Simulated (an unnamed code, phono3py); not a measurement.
## SrCl2 (Fm-3m): thermal conductivity with phono3py

The second- and third-order constants of SrCl2 come from an earlier supercell run; what does phono3py make of them?

Measurements to reproduce:
- thermal conductivity 2.3 W/m/K near room temperature (given in “Predicting the lattice thermal conductivity of solids by solving the Boltzmann transport equation: AFLOW - AAPL an automated, accurate and efficient framework”, 2017, arXiv:1611.05481)

Main program and level: phono3py 4.10.0; DFT RPBE, scalar-relativistic, plane waves, PAW; PAW set soft_1; phono3py on the unnamed code's force constants.

### 1. The starting structure

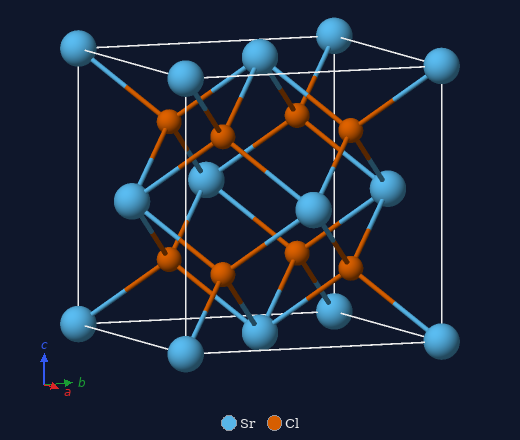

The cell as given, slightly off an axis (strontium blue, chlorine orange). This picture shows the conventional cell, with its axes. Some periodic images of atoms are drawn too.

### 2. Relaxation-time solution

The base run: each mode relaxes on its own with natural isotopes, and rates are split into normal and umklapp parts.

phono3py.yaml reads:

```yaml
phono3py:
  version: "4.10.0"
  frequency_unit_conversion_factor: 15.633302
  symmetry_tolerance: 1.00000e-05

physical_unit:
  atomic_mass: "AMU"
  length: "angstrom"

space_group:
  type: "Fm-3m"
  number: 225
  Hall_symbol: "-F 4 2 3"

primitive_matrix:
- [  1.000000000000000,  0.000000000000000,  0.000000000000000 ]
- [  0.000000000000000,  1.000000000000000,  0.000000000000000 ]
- [  0.000000000000000,  0.000000000000000,  1.000000000000000 ]

supercell_matrix:
- [   2,   0,   0 ]
- [   0,   2,   0 ]
- [   0,   0,   2 ]

# [primitive_cell block left out]
unit_cell:
  lattice:
  - [     0.000000000000000,     3.590910452700000,     3.590910452700000 ] # a
  - [     3.590910452700000,     0.000000000000000,     3.590910452700000 ] # b
  - [     3.590910452700000,     3.590910452700000,     0.000000000000000 ] # c
  points:
  - symbol: Sr # 1
    coordinates: [  0.000000000000000,  0.000000000000000,  0.000000000000000 ]
    mass: 87.620000
    reduced_to: 1
  - symbol: Cl # 2
    coordinates: [  0.250000000000000,  0.250000000000000,  0.250000000000000 ]
    mass: 35.450000
    reduced_to: 2
  - symbol: Cl # 3
    coordinates: [  0.750000000000000,  0.750000000000000,  0.750000000000000 ]
    mass: 35.450000
    reduced_to: 3

# [supercell block left out]
phonon_supercell_matrix:
- [   4,   0,   0 ]
- [   0,   4,   0 ]
- [   0,   0,   4 ]

# [phonon_primitive_cell block left out]
# [phonon_supercell block left out]
nac:
  born_effective_charge:
  - # 1 (Sr)
    - [  2.511665287173259,  0.000000000000000,  0.000000000000000 ]
    - [  0.000000000000000,  2.511665287173259,  0.000000000000000 ]
    - [  0.000000000000000,  0.000000000000000,  2.511665287173259 ]
  - # 2 (Cl)
    - [ -1.255832643586629,  0.000000000000000,  0.000000000000000 ]
    - [  0.000000000000000, -1.255832643586630,  0.000000000000000 ]
    - [  0.000000000000000,  0.000000000000000, -1.255832643586630 ]
  - # 3 (Cl)
    - [ -1.255832643586629,  0.000000000000000,  0.000000000000000 ]
    - [  0.000000000000000, -1.255832643586630,  0.000000000000000 ]
    - [  0.000000000000000,  0.000000000000000, -1.255832643586630 ]
  dielectric_constant:
    - [  2.742667496170113,  0.000000000000000,  0.000000000000000 ]
    - [  0.000000000000000,  2.742667496170113,  0.000000000000000 ]
    - [  0.000000000000000,  0.000000000000000,  2.742667496170113 ]
  unit_conversion_factor: 14.399645
```

Command:

```bash
$ phono3py phono3py.yaml --mesh 15 15 15 --br --isotope --nu --ts 50 100 150 200 300 400 500 600 800
```

Log:

```text
Rust backend (phonors) using rayon (8 threads).
Running in phono3py.load mode.
Spglib version 2.8.0
----------------------------- General settings -----------------------------
Run mode: conductivity-RTA
HDF5 data compression filter: gzip
Crystal structure was read from "phono3py.yaml".
Supercell (dim): [2 2 2]
Phonon supercell (dim-fc2): [4 4 4]
Primitive matrix:
  [1. 0. 0.]
  [0. 1. 0.]
  [0. 0. 1.]
Spacegroup: Fm-3m (225)
Use -v option to watch primitive cell, unit cell, and supercell structures.
NAC parameters were read from "phono3py.yaml".
fc3 was read from "fc3.hdf5".
fc2 was read from "fc2.hdf5".
----------------------------- Force constants ------------------------------
Max drift of fc3: -0.00000000 (xzx) -0.00000000 (xzx) -0.00000000 (xxz)
Max drift of fc2: 0.00000000 (xx) 0.00000000 (xx)
--------------------------- Calculation settings ---------------------------
Non-analytical term correction (NAC): True
NAC unit conversion factor:  14.39964
BZ integration: Tetrahedron-method
Temperature:  50.0  100.0  150.0  200.0  300.0 ... 800.0
Cutoff frequency: 0.01
Mesh sampling: [ 15 15 15 ]
Generating grid system ... [ 15 15 15 ]
fc3-r2q-transformation over three atoms: True
--------------------------- Phonon calculations ----------------------------
Use NAC by Gonze et al. (no real space sum in current implementation)
  PRB 50, 13035(R) (1994), PRB 55, 10355 (1997)
  G-cutoff distance: 0.92, Number of G-points: 307, Lambda: 0.16
Running harmonic phonon calculations...
-------------------- Lattice thermal conductivity (RTA) --------------------
Running heat capacity calculations...
Running velocity calculations...
Running isotope scattering calculations with tetrahedron method...
======================= Grid point 0 (1/120) =======================
q-point: ( 0.00  0.00  0.00)
Boundary mean free path (millimeter): 1000.000
Mass variance parameters: 6.10e-05 5.83e-04 5.83e-04
Number of triplets: 120
Frequency     group velocity (x, y, z)     |gv|
  -0.000   (   0.000    0.000    0.000)    0.000
  -0.000   (   0.000    0.000    0.000)    0.000
   0.000   (   0.000    0.000    0.000)    0.000
   3.208   (   0.000    0.000    0.000)    0.000
   3.208   (   0.000    0.000    0.000)    0.000
   3.208   (   0.000    0.000    0.000)    0.000
   4.769   (   0.000    0.000    0.000)    0.000
   4.769   (   0.000    0.000    0.000)    0.000
   4.769   (   0.000    0.000    0.000)    0.000
======================= Grid point 1 (2/120) =======================
q-point: ( 0.07  0.00  0.00)
Boundary mean free path (millimeter): 1000.000
Mass variance parameters: 6.10e-05 5.83e-04 5.83e-04
Number of triplets: 344
Frequency     group velocity (x, y, z)     |gv|
   0.389   ( -13.796   13.796   13.796)   23.896
   0.389   ( -13.796   13.796   13.796)   23.896
   0.583   ( -20.708   20.708   20.708)   35.867
   3.218   (  -0.678    0.678    0.678)    1.173
   3.218   (  -0.678    0.678    0.678)    1.173
   4.753   (   1.119   -1.119   -1.119)    1.938
   4.753   (   1.119   -1.119   -1.119)    1.938
[...]
[117 grid points left out]
======================= Grid point 802 (120/120) =======================
q-point: (-0.27  0.47  0.20)
Boundary mean free path (millimeter): 1000.000
Mass variance parameters: 6.10e-05 5.83e-04 5.83e-04
Number of triplets: 904
Frequency     group velocity (x, y, z)     |gv|
[...]
1.920   ( -12.707   -7.219    0.000)   14.614
   2.028   (   2.015    0.351   -0.000)    2.045
   2.976   (  -0.748   21.496   -0.000)   21.509
   3.165   (   1.474  -19.847    0.000)   19.902
   3.831   (   0.667   26.878   -0.000)   26.886
   4.090   (  -2.202  -25.456    0.000)   25.551
   5.207   (   2.228    2.268   -0.000)    3.179
   5.548   (   1.182   -1.844    0.000)    2.191
=================== End of collection of collisions ===================
----------- Thermal conductivity (W/m-k) with tetrahedron method -----------
#  T(K)        xx         yy         zz         yz         xz         xy
   50.0       6.428      6.428      6.428     -0.000     -0.000      0.000
  100.0       2.907      2.907      2.907     -0.000     -0.000      0.000
  150.0       1.919      1.919      1.919     -0.000     -0.000      0.000
  200.0       1.437      1.437      1.437     -0.000     -0.000      0.000
  300.0       0.957      0.957      0.957     -0.000     -0.000      0.000
  400.0       0.718      0.718      0.718     -0.000     -0.000      0.000
  500.0       0.575      0.575      0.575     -0.000     -0.000      0.000
  600.0       0.479      0.479      0.479     -0.000     -0.000      0.000
  800.0       0.359      0.359      0.359     -0.000     -0.000      0.000

Thermal conductivity related properties were written into
"kappa-m151515.hdf5".
Summary of calculation was written in "phono3py.yaml".
```

It took 9.9 s on 8 threads of Arm Neoverse N1, shared host; peak memory 0.25 GiB; 59 s of CPU time.

This step gave:

| Item | Value |
| --- | --- |
| κ at 300 K | 0.9575 W/m/K |
| κ xx, yy, zz at 300 K | 0.9575, 0.9575, 0.9575 W/m/K |
| normal share of three-phonon scattering at 300 K | 0.45 |

W/m/K. Kappa, by row:

```csv
T (K),xx,yy,zz,yz,xz,xy
50,6.428,6.428,6.428,0,0,0
100,2.907,2.907,2.907,0,0,0
150,1.919,1.919,1.919,0,0,0
200,1.437,1.437,1.437,0,0,0
300,0.9575,0.9575,0.9575,0,0,0
400,0.7182,0.7182,0.7182,0,0,0
500,0.5747,0.5747,0.5747,0,0,0
600,0.479,0.479,0.479,0,0,0
800,0.3594,0.3594,0.3594,0,0,0
```

The lattice thermal conductivity, xx by temperature:

```csv
temperature (K),"lattice thermal conductivity, xx (W/m/K)"
50,6.43
100,2.91
150,1.92
200,1.44
300,0.958
400,0.718
500,0.575
600,0.479
800,0.359
```

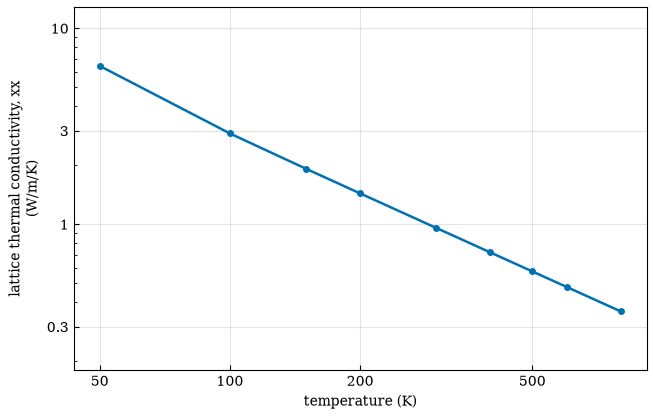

Lattice thermal conductivity, xx against temperature.

Mean scattering rate at 300 K against frequency:

```csv
frequency (THz),normal (1/ps),umklapp (1/ps)
0.13,-,-
0.39,0.0863,0.0136
0.64,0.164,0.055
0.90,0.272,0.146
1.16,0.383,0.288
1.42,0.611,0.705
1.67,0.565,0.79
1.93,0.561,0.842
2.19,0.664,0.962
2.45,0.655,0.924
2.71,0.899,1.09
2.96,1.14,1.26
3.22,1.17,1.35
3.48,1.2,1.51
3.74,0.978,1.47
3.99,1.06,1.41
4.25,1.11,1.51
4.51,1.37,1.77
4.77,1.5,1.67
5.02,1.24,2
5.28,1.57,2.21
5.54,1.63,2.47
5.80,1.99,2.14
6.06,2.3,0.874
```

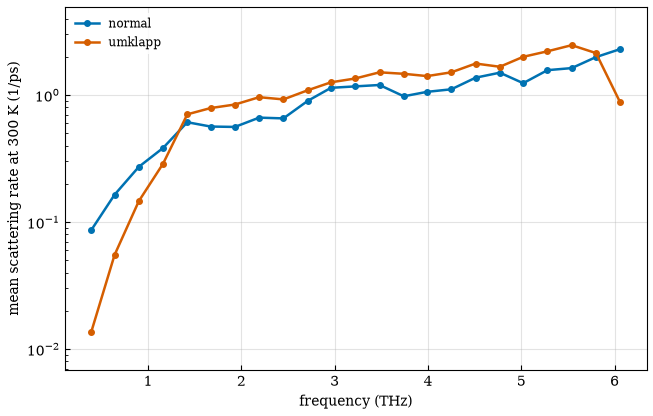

Mean scattering rate at 300 K, plotted against frequency.

The base value at 300 K is 0.958 W/(m K).

The lattice thermal conductivity, xx is 0.958 W/m/K at 300 K, going as T^-1.0 above 200 K.

### 3. Two programs, one set of constants

This step: DFT RPBE, scalar-relativistic, plane waves, PAW; PAW set soft_1 (unnamed code).

The unnamed code's figure includes its coherence part. Comparison, by row:

```csv
T (K),unnamed-code RTA (W/m/K),phono3py RTA (W/m/K),difference (%)
50,6.767,6.428,-5.01
100,3.164,2.907,-8.12
150,2.172,1.919,-11.65
200,1.689,1.437,-14.92
300,1.207,0.9575,-20.67
400,0.9637,0.7182,-25.47
500,0.8154,0.5747,-29.52
600,0.7148,0.479,-32.99
800,0.5852,0.3594,-38.59
```

### 4. Without isotopes, third order supercell 2×2×2, supercell 4×4×4

Leaving out the isotope term shows how much the natural mass disorder scatters.

This step: DFT RPBE, scalar-relativistic, plane waves, PAW; PAW set soft_1; phono3py on the unnamed code's force constants (phono3py 4.10.0).

phono3py.yaml is that of step 2.

Command:

```bash
$ phono3py phono3py.yaml --mesh 15 15 15 --br --ts 50 100 150 200 300 400 500 600 800
```

Log:

```text
[banner, memory and clock lines left out]
Rust backend (phonors) using rayon (8 threads).
Running in phono3py.load mode.
Spglib version 2.8.0
----------------------------- General settings -----------------------------
Run mode: conductivity-RTA
HDF5 data compression filter: gzip
Crystal structure was read from "phono3py.yaml".
Supercell (dim): [2 2 2]
Phonon supercell (dim-fc2): [4 4 4]
Primitive matrix:
  [1. 0. 0.]
  [0. 1. 0.]
  [0. 0. 1.]
Spacegroup: Fm-3m (225)
Use -v option to watch primitive cell, unit cell, and supercell structures.
NAC parameters were read from "phono3py.yaml".
fc3 was read from "fc3.hdf5".
fc2 was read from "fc2.hdf5".
----------------------------- Force constants ------------------------------
Max drift of fc3: -0.00000000 (xzx) -0.00000000 (xzx) -0.00000000 (xxz)
Max drift of fc2: 0.00000000 (xx) 0.00000000 (xx)
--------------------------- Calculation settings ---------------------------
Non-analytical term correction (NAC): True
NAC unit conversion factor:  14.39964
BZ integration: Tetrahedron-method
Temperature:  50.0  100.0  150.0  200.0  300.0 ... 800.0
Cutoff frequency: 0.01
Mesh sampling: [ 15 15 15 ]
Generating grid system ... [ 15 15 15 ]
fc3-r2q-transformation over three atoms: True
--------------------------- Phonon calculations ----------------------------
  PRB 50, 13035(R) (1994), PRB 55, 10355 (1997)
  G-cutoff distance: 0.92, Number of G-points: 307, Lambda: 0.16
Running harmonic phonon calculations...
-------------------- Lattice thermal conductivity (RTA) --------------------
Running heat capacity calculations...
Running velocity calculations...
======================= Grid point 0 (1/120) =======================
q-point: ( 0.00  0.00  0.00)
Boundary mean free path (millimeter): 1000.000
Number of triplets: 120
Frequency     group velocity (x, y, z)     |gv|
  -0.000   (   0.000    0.000    0.000)    0.000
  -0.000   (   0.000    0.000    0.000)    0.000
   0.000   (   0.000    0.000    0.000)    0.000
   3.208   (   0.000    0.000    0.000)    0.000
   3.208   (   0.000    0.000    0.000)    0.000
   3.208   (   0.000    0.000    0.000)    0.000
   4.769   (   0.000    0.000    0.000)    0.000
   4.769   (   0.000    0.000    0.000)    0.000
   4.769   (   0.000    0.000    0.000)    0.000
======================= Grid point 1 (2/120) =======================
q-point: ( 0.07  0.00  0.00)
Boundary mean free path (millimeter): 1000.000
Number of triplets: 344
Frequency     group velocity (x, y, z)     |gv|
   0.389   ( -13.796   13.796   13.796)   23.896
   0.389   ( -13.796   13.796   13.796)   23.896
   0.583   ( -20.708   20.708   20.708)   35.867
   3.218   (  -0.678    0.678    0.678)    1.173
   3.218   (  -0.678    0.678    0.678)    1.173
   4.753   (   1.119   -1.119   -1.119)    1.938
   4.753   (   1.119   -1.119   -1.119)    1.938
[...]
[117 grid points left out]
======================= Grid point 802 (120/120) =======================
q-point: (-0.27  0.47  0.20)
Boundary mean free path (millimeter): 1000.000
Number of triplets: 904
Frequency     group velocity (x, y, z)     |gv|
[...]
1.920   ( -12.707   -7.219    0.000)   14.614
   2.028   (   2.015    0.351   -0.000)    2.045
   2.976   (  -0.748   21.496   -0.000)   21.509
   3.165   (   1.474  -19.847    0.000)   19.902
   3.831   (   0.667   26.878   -0.000)   26.886
   4.090   (  -2.202  -25.456    0.000)   25.551
   5.207   (   2.228    2.268   -0.000)    3.179
   5.548   (   1.182   -1.844    0.000)    2.191
=================== End of collection of collisions ===================
----------- Thermal conductivity (W/m-k) with tetrahedron method -----------
#  T(K)        xx         yy         zz         yz         xz         xy
   50.0       6.536      6.536      6.536     -0.000     -0.000      0.000
  100.0       2.932      2.932      2.932     -0.000     -0.000      0.000
  150.0       1.931      1.931      1.931     -0.000     -0.000      0.000
  200.0       1.444      1.444      1.444     -0.000     -0.000      0.000
  300.0       0.961      0.961      0.961     -0.000     -0.000      0.000
  400.0       0.720      0.720      0.720     -0.000     -0.000      0.000
  500.0       0.576      0.576      0.576     -0.000     -0.000      0.000
  600.0       0.480      0.480      0.480     -0.000     -0.000      0.000
  800.0       0.360      0.360      0.360     -0.000     -0.000      0.000

Thermal conductivity related properties were written into
"kappa-m151515.hdf5".
Summary of calculation was written in "phono3py.yaml".
```

The job ended after 7.7 s (8 threads; peak memory 0.25 GiB).

This step gave:

```yaml
kappa_at_300_k: 0.9611 W/m/K
kappa_xx_yy_zz_at_300_k: 0.9611, 0.9611, 0.9611 W/m/K
```

W/m/K. Kappa, by row:

```csv
T (K),xx,yy,zz,yz,xz,xy
50,6.536,6.536,6.536,0,0,0
100,2.932,2.932,2.932,0,0,0
150,1.931,1.931,1.931,0,0,0
200,1.444,1.444,1.444,0,0,0
300,0.9611,0.9611,0.9611,0,0,0
400,0.7205,0.7205,0.7205,0,0,0
500,0.5763,0.5763,0.5763,0,0,0
600,0.4802,0.4802,0.4802,0,0,0
800,0.3601,0.3601,0.3601,0,0,0
```

κ at 300 K goes from 0.958 in the base run to 0.961 W/(m K).

### 5. Another q-mesh, third order supercell 2×2×2, supercell 4×4×4

The q-mesh of the transport sums changes, with the same scattering terms.

phono3py.yaml is that of step 4.

Command:

```bash
$ phono3py phono3py.yaml --mesh 3 3 3 --br --isotope --ts 100 300 600
```

Log:

```text
[banner, memory and clock lines left out]
Rust backend (phonors) using rayon (8 threads).
Running in phono3py.load mode.
Spglib version 2.8.0
----------------------------- General settings -----------------------------
Run mode: conductivity-RTA
HDF5 data compression filter: gzip
Crystal structure was read from "phono3py.yaml".
Supercell (dim): [2 2 2]
Phonon supercell (dim-fc2): [4 4 4]
Primitive matrix:
  [1. 0. 0.]
  [0. 1. 0.]
  [0. 0. 1.]
Spacegroup: Fm-3m (225)
Use -v option to watch primitive cell, unit cell, and supercell structures.
NAC parameters were read from "phono3py.yaml".
fc3 was read from "fc3.hdf5".
fc2 was read from "fc2.hdf5".
----------------------------- Force constants ------------------------------
Max drift of fc3: -0.00000000 (xzx) -0.00000000 (xzx) -0.00000000 (xxz)
Max drift of fc2: 0.00000000 (xx) 0.00000000 (xx)
--------------------------- Calculation settings ---------------------------
Non-analytical term correction (NAC): True
NAC unit conversion factor:  14.39964
BZ integration: Tetrahedron-method
Temperature:  100.0  300.0  600.0
Cutoff frequency: 0.01
Mesh sampling: [ 3 3 3 ]
Generating grid system ... [ 3 3 3 ]
fc3-r2q-transformation over three atoms: True
--------------------------- Phonon calculations ----------------------------
  PRB 50, 13035(R) (1994), PRB 55, 10355 (1997)
  G-cutoff distance: 0.92, Number of G-points: 307, Lambda: 0.16
Running harmonic phonon calculations...
-------------------- Lattice thermal conductivity (RTA) --------------------
Running heat capacity calculations...
Running velocity calculations...
Running isotope scattering calculations with tetrahedron method...
======================= Grid point 0 (1/4) =======================
q-point: ( 0.00  0.00  0.00)
Boundary mean free path (millimeter): 1000.000
Mass variance parameters: 6.10e-05 5.83e-04 5.83e-04
Number of triplets: 4
Frequency     group velocity (x, y, z)     |gv|
  -0.000   (   0.000    0.000    0.000)    0.000
  -0.000   (   0.000    0.000    0.000)    0.000
   0.000   (   0.000    0.000    0.000)    0.000
   3.208   (   0.000    0.000    0.000)    0.000
   3.208   (   0.000    0.000    0.000)    0.000
   3.208   (   0.000    0.000    0.000)    0.000
   4.769   (   0.000    0.000    0.000)    0.000
   4.769   (   0.000    0.000    0.000)    0.000
   4.769   (   0.000    0.000    0.000)    0.000
======================= Grid point 1 (2/4) =======================
q-point: ( 0.33  0.00  0.00)
Boundary mean free path (millimeter): 1000.000
Mass variance parameters: 6.10e-05 5.83e-04 5.83e-04
Number of triplets: 6
Frequency     group velocity (x, y, z)     |gv|
   1.586   (  -5.930    5.930    5.930)   10.271
   1.586   (  -5.930    5.930    5.930)   10.271
   2.573   ( -13.603   13.603   13.603)   23.560
   3.511   (  -5.160    5.160    5.160)    8.938
   3.511   (  -5.160    5.160    5.160)    8.938
   4.384   (   5.281   -5.281   -5.281)    9.146
   4.384   (   5.281   -5.281   -5.281)    9.146
[...]
======================= Grid point 4 (3/4) =======================
q-point: ( 0.33  0.33  0.00)
Boundary mean free path (millimeter): 1000.000
Mass variance parameters: 6.10e-05 5.83e-04 5.83e-04
Number of triplets: 6
Frequency     group velocity (x, y, z)     |gv|
[...]
======================= Grid point 5 (4/4) =======================
q-point: (-0.33  0.33  0.00)
Boundary mean free path (millimeter): 1000.000
Mass variance parameters: 6.10e-05 5.83e-04 5.83e-04
Number of triplets: 8
Frequency     group velocity (x, y, z)     |gv|
[...]
1.903   (   1.612   -1.612    0.000)    2.280
   2.848   (  -8.588    8.588   -0.000)   12.145
   2.982   (  -5.417    5.417   -0.000)    7.661
   3.122   ( -14.862   14.862   -0.000)   21.018
   3.409   (   2.747   -2.747    0.000)    3.884
   4.557   (   8.424   -8.424    0.000)   11.913
   4.908   (  -0.107    0.107   -0.000)    0.151
   5.511   (   4.074   -4.074    0.000)    5.762
=================== End of collection of collisions ===================
----------- Thermal conductivity (W/m-k) with tetrahedron method -----------
#  T(K)        xx         yy         zz         yz         xz         xy
  100.0       1.439      1.439      1.439     -0.000     -0.000      0.000
  300.0       0.510      0.510      0.510     -0.000     -0.000      0.000
  600.0       0.257      0.257      0.257     -0.000     -0.000      0.000

Thermal conductivity related properties were written into
"kappa-m333.hdf5".
Summary of calculation was written in "phono3py.yaml".
```

Elapsed: 1.6 s, on 8 threads; peak memory 0.25 GiB; 1.6 s of CPU time.

This step gave:

```yaml
kappa_at_300_k: 0.5097 W/m/K
kappa_xx_yy_zz_at_300_k: 0.5097, 0.5097, 0.5097 W/m/K
```

W/m/K. Kappa, by row:

```csv
T (K),xx,yy,zz,yz,xz,xy
100,1.439,1.439,1.439,0,0,0
300,0.5097,0.5097,0.5097,0,0,0
600,0.2568,0.2568,0.2568,0,0,0
```

This mesh is too coarse for the transport sums: κ at 300 K comes out at 0.510 against 0.958 W/(m K) in the base run.

(Continued in part 2 of 5.)

[Logs are printed without paths, hosts, clocks, repeated set-up lines and the standing remarks that a program may print on its own settings, such as how far it seeks lower states.]

[Hosts, paths, dates, database ids (printed as entryN), source tags and the programs' standing remarks are cut or masked in the printed files.]

[A step with changed settings may run another functional than the one named; its input shows which.]

[Pressures of single members of a volume series are the stress at the run's cutoff; with an incomplete basis they can lie off −dE/dV of the same runs, and they are not shown converged.]
